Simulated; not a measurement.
## Run report: W₃N, geometry relaxation (part 1 of 2)

System: W₃N (slab, 4 atoms in the cell).
Method: DFT PBE, scalar-relativistic, plane waves, PAW, PAW set soft_1, no spin polarisation.

The structure derives from an entry of the Crystallography Open Database. The input holds or restrains some coordinates. Figures and captions count atoms from 1; the log counts them from 0 in places.

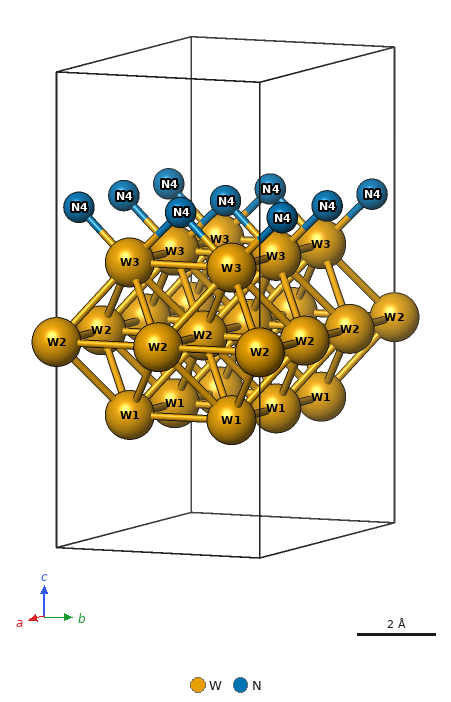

*The starting structure (ball-and-stick view of the 3 × 2 repeat of the cell, with the vacuum cut short, seen slightly off an axis; atoms are numbered from 1 in the order of the input).*

Near neighbours in the crystal (not all of them lie inside the picture): W has 8 W at 2.82 to 2.85 Å; W has 12 W at 2.82 to 2.85 Å; W has 2 N at 1.97 Å and 8 W at 2.82 to 2.85 Å; N has 2 W at 1.97 Å.

## Input file
```yaml
crystal:
  lattice:
    - [2.8547213223, 0.0, 0.0]
    - [0.0, 2.8547213223, 0.0]
    - [0.0, 0.0, 19.4446427381]
  atoms:
    - { symbol: W, position: [0.5, 0.5, 0.2057121879] }
    - { symbol: W, position: [0.0, 0.0, 0.3071172995] }
    - { symbol: W, position: [0.5, 0.5, 0.4085774599] }
    - { symbol: "N", position: [0.5, 1.0, 0.4785196038] }
basis:
  ecutwfc: 420
kpoints:
  mp_grid: { grid: [9, 9, 1] }
hamiltonian:
  xc: pbe
  pseudopotentials: { kind: paw, paw: { folder: soft_1 } }
scf:
  occupations: { method: gaussian, width: 0.1 }
output:
  forces: true
  eigenvalues: true
relax:
  adjacent_minimum: "off"
  f_tol: 0.025
  max_steps: 16
  constraints: [{ sites: [0, 1, 2] }, { sites: [3], fix: xy }]
efield:
  axis: 3
  dipole_correction: true
  ramp_width: 0.04
```

Machine: 1 thread of Arm Neoverse V1, 24 GiB of memory available, shared host.

Launched with:
```bash
dft run input.yaml --threads 1 --pin off --max-ram 3072MiB --backend cpu --events-out ev --progress --plain --runs-dir out
```

## Output
```
Engine: dft, aarch64-unknown-linux-gnu
Pseudopotentials: kind: paw
Pseudopotential: W, paw, valence charge 14, recommended cutoff 420 eV (normal), [file]
Pseudopotential: N, paw, valence charge 5, recommended cutoff 420 eV (normal), [file]
Functional definition: PBE
  parameter kappa = 0.804
  parameter beta = 0.06672455060314922
  exchange = pbe_x(kappa = kappa, mu = beta*pi^2/3)
  correlation = pbe_c(beta = beta)
Crystal: 4 atoms, lattice volume = 158.463 Å³
Basis set: ecut = 420 eV, 3117 PW (Γ), exchange–correlation on 40×40×270 points (8 copies of the dense FFT grid, shifted against one another)
Bands: 29, of which v1, the nominal top of the filled ones, is band 24 counted from 1 (23 counted from 0)
Symmetry: 4 space group operations
Space group: Pmm2 (ITA 25), of the structure as read, at distance tolerance 5.4e-5 Å
k-points: 25 of 81
Non-local potential: W, projectors of the file, l = 0: 3, l = 1: 2, l = 2: 2, l = 3: 1
Non-local potential: N, projectors of the file, l = 0: 2, l = 1: 2, l = 2: 1
PAW form: soft (Blöchl's): semilocal exchange-correlation on the pseudo side does not see the compensation charge
PAW one-centre angular grid: W, 590 points (default); XC on 64 Gauss nodes
PAW one-centre angular grid: N, 110 points (default); XC on 64 Gauss nodes
Initial density: superposition of atomic densities (neutral atoms: chi_scale 0, normalization atom)
Initial wavefunctions: pseudopotential atomic-orbital guess
Functional: x = pbe(κ = 0.804, μ = 0.2195149727645171), c = pbe(β = 0.06672455060314922)
SCF iter   1: F=—  HF=-31540.733185 eV  |F-HF|=—  |Δ(HF+E_count)|=         —  Δρ=7.75e-2  dr2=4.75e1  ethr=3.10e-3  p=0.000 e·Å  D=3.26e-6 V/Å  ΔV_dip=-0.00 eV  dr2_dipole=1.91e1  V_vac-E_F(+/−)=7.35/7.35 eV  ⟨swp⟩=7.4  Hψ=3473  notcnv=0
efield: sawtooth ramp at fractional position 0.8221 (placed from the atoms, in the widest stretch of the axis that holds none; the zero of the levels goes with the place), width 0.0400; the density the first Hamiltonian is built on has a dipole p = 0.000 e·Å; the dipole correction subtracts the counter field D = 3.26e-6 V/Å, which shifts the + side's vacuum level by -0.00 eV against the − side's; the planar-averaged density in the ramp window peaks in size at 2.5e-6 e/Å³
preconditioner: auto → LDOS  [metal: Δε(μ)=0.034 eV  Ē_g=6.134 eV  σ=0.100 eV  W_gap=0.19  n_scr=24 (ndim 8)  ℏωp=14.1 eV  f_vac=0.551  D(μ)=4.65/eV (n_scr^D=34)  β→1.0]
SCF iter   2: F=—  HF=-31538.810375 eV  |F-HF|=—  |Δ(HF+E_count)|=    1.92e0  Δρ=6.04e-2  dr2=2.16e1  ethr=3.10e-3  p=-0.207 e·Å  D=-2.36e-1 V/Å  ΔV_dip=4.59 eV  dr2_dipole=9.54e0  V_vac-E_F(+/−)=7.79/3.20 eV  ⟨swp⟩=4.0  Hψ=2047  notcnv=0  defer=17
SCF iter   3: F=—  HF=-31537.517307 eV  |F-HF|=—  |Δ(HF+E_count)|=    1.29e0  Δρ=9.64e-3  dr2=3.88e-1  ethr=3.10e-3  p=-0.099 e·Å  D=-1.13e-1 V/Å  ΔV_dip=2.20 eV  dr2_dipole=4.81e-3  V_vac-E_F(+/−)=7.30/5.10 eV  ⟨swp⟩=3.2  Hψ=1743  notcnv=0  defer=11
SCF iter   4: F=—  HF=-31537.464568 eV  |F-HF|=—  |Δ(HF+E_count)|=   5.27e-2  Δρ=3.55e-3  dr2=3.36e-2  ethr=8.26e-4  p=-0.117 e·Å  D=-1.34e-1 V/Å  ΔV_dip=2.60 eV  dr2_dipole=8.66e-4  V_vac-E_F(+/−)=7.34/4.74 eV  ⟨swp⟩=2.1  Hψ=1143  notcnv=0  defer=12
SCF iter   5: F=—  HF=-31537.465874 eV  |F-HF|=—  |Δ(HF+E_count)|=   1.31e-3  Δρ=1.25e-3  dr2=7.55e-3  ethr=7.15e-5  p=-0.123 e·Å  D=-1.41e-1 V/Å  ΔV_dip=2.74 eV  dr2_dipole=8.35e-6  V_vac-E_F(+/−)=7.35/4.61 eV  ⟨swp⟩=2.6  Hψ=1187  notcnv=0  defer=12
SCF iter   6: F=—  HF=-31537.465115 eV  |F-HF|=—  |Δ(HF+E_count)|=   7.59e-4  Δρ=4.25e-4  dr2=2.09e-4  ethr=1.61e-5  p=-0.124 e·Å  D=-1.42e-1 V/Å  ΔV_dip=2.76 eV  dr2_dipole=3.67e-6  V_vac-E_F(+/−)=7.33/4.56 eV  ⟨swp⟩=2.5  Hψ=1202  notcnv=0  defer=12
SCF iter   7: F=—  HF=-31537.465221 eV  |F-HF|=—  |Δ(HF+E_count)|=   1.06e-4  Δρ=1.23e-4  dr2=2.60e-5  ethr=4.45e-7  p=-0.124 e·Å  D=-1.42e-1 V/Å  ΔV_dip=2.76 eV  dr2_dipole=1.36e-6  V_vac-E_F(+/−)=7.32/4.56 eV  ⟨swp⟩=2.4  Hψ=1228  notcnv=0  defer=12
SCF iter   8: F=-31537.465234 eV  HF=-31537.465235 eV  |F-HF|=1.43e-6  |Δ(HF+E_count)|=   1.40e-5  Δρ=3.94e-5  dr2=4.56e-6  ethr=3.32e-8  p=-0.125 e·Å  D=-1.42e-1 V/Å  ΔV_dip=2.77 eV  dr2_dipole=2.14e-7  V_vac-E_F(+/−)=7.33/4.56 eV  ⟨swp⟩=11.2  Hψ=3880  notcnv=0
SCF 1 converged in 8 iterations: F = -31537.465234 eV  dr2 = 4.56e-6
  greatest PAW one-centre occupation: 0.999 electrons in one spin orbital (limit 2), on the W atom at site 2 (counted from 0), in its partial waves of l = 0
relax step   1: F+E_penalty+E_count = -31537.46523378 eV  Δ(F+E_penalty+E_count) = +0.000e0 eV  max|allowed force component| = 3.083e0 eV/Å  Δτ_max = 0.0000 Å  (8 SCF iters, dr2 threshold 1.56e-5 eV, accepted)
Initial density: handed on by an earlier stage of this run
Initial wavefunctions: those handed on with the density
iter 1 solved again at ethr=3.37e-4 eV; its pass at ethr=3.10e-3 eV (dr2=1.58e-1 eV) is discarded
SCF iter   1: F=—  HF=-31537.752659 eV  |F-HF|=—  |Δ(HF+E_count)|=         —  Δρ=9.07e-3  dr2=1.66e-1  ethr=3.37e-4  p=-0.125 e·Å  D=-1.42e-1 V/Å  ΔV_dip=2.77 eV  dr2_dipole=1.25e-2  V_vac-E_F(+/−)=7.34/4.57 eV  ⟨swp⟩=2.0  Hψ=2900  notcnv=0  defer=17
efield: sawtooth ramp at fractional position 0.8221 (handed on by an earlier solve), width 0.0400; the density the first Hamiltonian is built on has a dipole p = -0.125 e·Å; the dipole correction subtracts the counter field D = -1.42e-1 V/Å, which shifts the + side's vacuum level by +2.77 eV against the − side's; the planar-averaged density in the ramp window peaks in size at 2.6e-6 e/Å³
preconditioner: auto → LDOS  [metal: Δε(μ)=0.081 eV  Ē_g=5.583 eV  σ=0.100 eV  W_gap=0.43  n_scr=24 (ndim 8)  ℏωp=14.1 eV  f_vac=0.564  D(μ)=3.42/eV (n_scr^D=12)  β→1.0]
SCF iter   2: F=—  HF=-31537.725849 eV  |F-HF|=—  |Δ(HF+E_count)|=   2.68e-2  Δρ=4.67e-3  dr2=3.81e-2  ethr=3.37e-4  p=-0.102 e·Å  D=-1.16e-1 V/Å  ΔV_dip=2.26 eV  dr2_dipole=2.88e-3  V_vac-E_F(+/−)=6.81/4.55 eV  ⟨swp⟩=2.8  Hψ=1215  notcnv=0  defer=17
SCF iter   3: F=—  HF=-31537.720053 eV  |F-HF|=—  |Δ(HF+E_count)|=   5.80e-3  Δρ=7.11e-4  dr2=1.20e-3  ethr=8.12e-5  p=-0.109 e·Å  D=-1.24e-1 V/Å  ΔV_dip=2.42 eV  dr2_dipole=1.22e-4  V_vac-E_F(+/−)=6.99/4.57 eV  ⟨swp⟩=2.0  Hψ=1197  notcnv=0  defer=17
SCF iter   4: F=—  HF=-31537.719946 eV  |F-HF|=—  |Δ(HF+E_count)|=   1.08e-4  Δρ=1.74e-4  dr2=9.81e-5  ethr=2.56e-6  p=-0.109 e·Å  D=-1.25e-1 V/Å  ΔV_dip=2.43 eV  dr2_dipole=5.52e-8  V_vac-E_F(+/−)=6.99/4.56 eV  ⟨swp⟩=3.0  Hψ=1317  notcnv=0  defer=17
SCF iter   5: F=-31537.719964 eV  HF=-31537.719963 eV  |F-HF|=7.42e-7  |Δ(HF+E_count)|=   1.70e-5  Δρ=4.53e-5  dr2=4.41e-6  ethr=2.09e-7  p=-0.109 e·Å  D=-1.25e-1 V/Å  ΔV_dip=2.42 eV  dr2_dipole=6.30e-7  V_vac-E_F(+/−)=6.99/4.57 eV  ⟨swp⟩=11.4  Hψ=3604  notcnv=0
SCF 2 converged in 5 iterations: F = -31537.719964 eV  dr2 = 4.41e-6
relax step   2: F+E_penalty+E_count = -31537.71996362 eV  Δ(F+E_penalty+E_count) = -2.547e-1 eV  max|allowed force component| = 7.326e-1 eV/Å  Δτ_max = 0.1275 Å  (5 SCF iters, dr2 threshold 1.00e-4 eV, accepted)
SCF iter   1: F=—  HF=-31537.734034 eV  |F-HF|=—  |Δ(HF+E_count)|=         —  Δρ=2.42e-3  dr2=1.08e-2  ethr=2.67e-4  p=-0.109 e·Å  D=-1.25e-1 V/Å  ΔV_dip=2.42 eV  dr2_dipole=5.65e-4  V_vac-E_F(+/−)=6.99/4.57 eV  ⟨swp⟩=2.6  Hψ=1557  notcnv=0  defer=17
efield: sawtooth ramp at fractional position 0.8221 (handed on by an earlier solve), width 0.0400; the density the first Hamiltonian is built on has a dipole p = -0.109 e·Å; the dipole correction subtracts the counter field D = -1.25e-1 V/Å, which shifts the + side's vacuum level by +2.42 eV against the − side's; the planar-averaged density in the ramp window peaks in size at 2.2e-6 e/Å³
preconditioner: auto → LDOS  [metal: Δε(μ)=0.080 eV  Ē_g=5.623 eV  σ=0.100 eV  W_gap=0.42  n_scr=24 (ndim 8)  ℏωp=14.1 eV  f_vac=0.566  D(μ)=3.18/eV (n_scr^D=10)  β→1.0]
SCF iter   2: F=—  HF=-31537.731945 eV  |F-HF|=—  |Δ(HF+E_count)|=   2.09e-3  Δρ=1.31e-3  dr2=3.37e-3  ethr=2.31e-5  p=-0.102 e·Å  D=-1.16e-1 V/Å  ΔV_dip=2.26 eV  dr2_dipole=2.00e-4  V_vac-E_F(+/−)=6.83/4.56 eV  ⟨swp⟩=3.0  Hψ=1383  notcnv=0  defer=17
SCF iter   3: F=—  HF=-31537.731213 eV  |F-HF|=—  |Δ(HF+E_count)|=   7.32e-4  Δρ=1.62e-4  dr2=5.23e-5  ethr=7.17e-6  p=-0.105 e·Å  D=-1.20e-1 V/Å  ΔV_dip=2.33 eV  dr2_dipole=4.07e-6  V_vac-E_F(+/−)=6.89/4.57 eV  ⟨swp⟩=2.6  Hψ=1067  notcnv=0  defer=17
SCF iter   4: F=-31537.731201 eV  HF=-31537.731205 eV  |F-HF|=4.78e-6  |Δ(HF+E_count)|=   7.81e-6  Δρ=4.85e-5  dr2=7.84e-6  ethr=7.14e-8  p=-0.105 e·Å  D=-1.20e-1 V/Å  ΔV_dip=2.33 eV  dr2_dipole=7.75e-7  V_vac-E_F(+/−)=6.89/4.56 eV  ⟨swp⟩=11.7  Hψ=4069  notcnv=0
SCF 3 converged in 4 iterations: F = -31537.731201 eV  dr2 = 7.84e-6
relax step   3: F+E_penalty+E_count = -31537.73120061 eV  Δ(F+E_penalty+E_count) = -1.124e-2 eV  max|allowed force component| = 1.054e-1 eV/Å  Δτ_max = 0.0350 Å  (4 SCF iters, dr2 threshold 3.35e-5 eV, accepted)
SCF iter   1: F=—  HF=-31537.731461 eV  |F-HF|=—  |Δ(HF+E_count)|=         —  Δρ=3.05e-4  dr2=1.90e-4  ethr=3.68e-6  p=-0.105 e·Å  D=-1.20e-1 V/Å  ΔV_dip=2.33 eV  dr2_dipole=1.46e-5  V_vac-E_F(+/−)=6.89/4.56 eV  ⟨swp⟩=2.0  Hψ=1393  notcnv=0  defer=1
efield: sawtooth ramp at fractional position 0.8221 (handed on by an earlier solve), width 0.0400; the density the first Hamiltonian is built on has a dipole p = -0.105 e·Å; the dipole correction subtracts the counter field D = -1.20e-1 V/Å, which shifts the + side's vacuum level by +2.33 eV against the − side's; the planar-averaged density in the ramp window peaks in size at 2.3e-6 e/Å³
preconditioner: auto → LDOS  [metal: Δε(μ)=0.083 eV  Ē_g=5.606 eV  σ=0.100 eV  W_gap=0.44  n_scr=24 (ndim 8)  ℏωp=14.1 eV  f_vac=0.566  D(μ)=3.11/eV (n_scr^D=10)  β→1.0]
SCF iter   2: F=—  HF=-31537.731441 eV  |F-HF|=—  |Δ(HF+E_count)|=   1.96e-5  Δρ=1.79e-4  dr2=9.14e-5  ethr=4.04e-7  p=-0.106 e·Å  D=-1.21e-1 V/Å  ΔV_dip=2.34 eV  dr2_dipole=1.06e-5  V_vac-E_F(+/−)=6.91/4.57 eV  ⟨swp⟩=3.2  Hψ=1490  notcnv=0  defer=1
SCF iter   3: F=—  HF=-31537.731426 eV  |F-HF|=—  |Δ(HF+E_count)|=   1.56e-5  Δρ=2.12e-5  dr2=1.36e-6  ethr=1.95e-7  p=-0.105 e·Å  D=-1.20e-1 V/Å  ΔV_dip=2.34 eV  dr2_dipole=1.79e-7  V_vac-E_F(+/−)=6.90/4.57 eV  ⟨swp⟩=2.4  Hψ=1170  notcnv=0  defer=1
SCF iter   4: F=-31537.731426 eV  HF=-31537.731426 eV  |F-HF|=3.33e-8  |Δ(HF+E_count)|=   7.54e-8  Δρ=6.09e-6  dr2=9.81e-8  ethr=1.48e-9  p=-0.105 e·Å  D=-1.20e-1 V/Å  ΔV_dip=2.34 eV  dr2_dipole=1.24e-8  V_vac-E_F(+/−)=6.90/4.57 eV  ⟨swp⟩=9.2  Hψ=3607  notcnv=0
SCF 4 converged in 4 iterations: F = -31537.731426 eV  dr2 = 9.81e-8
relax step   4: F+E_penalty+E_count = -31537.73142586 eV  Δ(F+E_penalty+E_count) = -2.252e-4 eV  max|allowed force component| = 5.342e-3 eV/Å  Δτ_max = 0.0044 Å  (4 SCF iters, dr2 threshold 6.94e-7 eV, accepted)
iter 1 solved again at ethr=2.04e-10 eV; its pass at ethr=3.10e-3 eV (dr2=9.56e-8 eV) is discarded
```

Timing: the PBE relaxation behind this (4 atoms in its input) took 58 s on one thread of Arm Neoverse V1. The machine was shared with other jobs. The program was a development build.
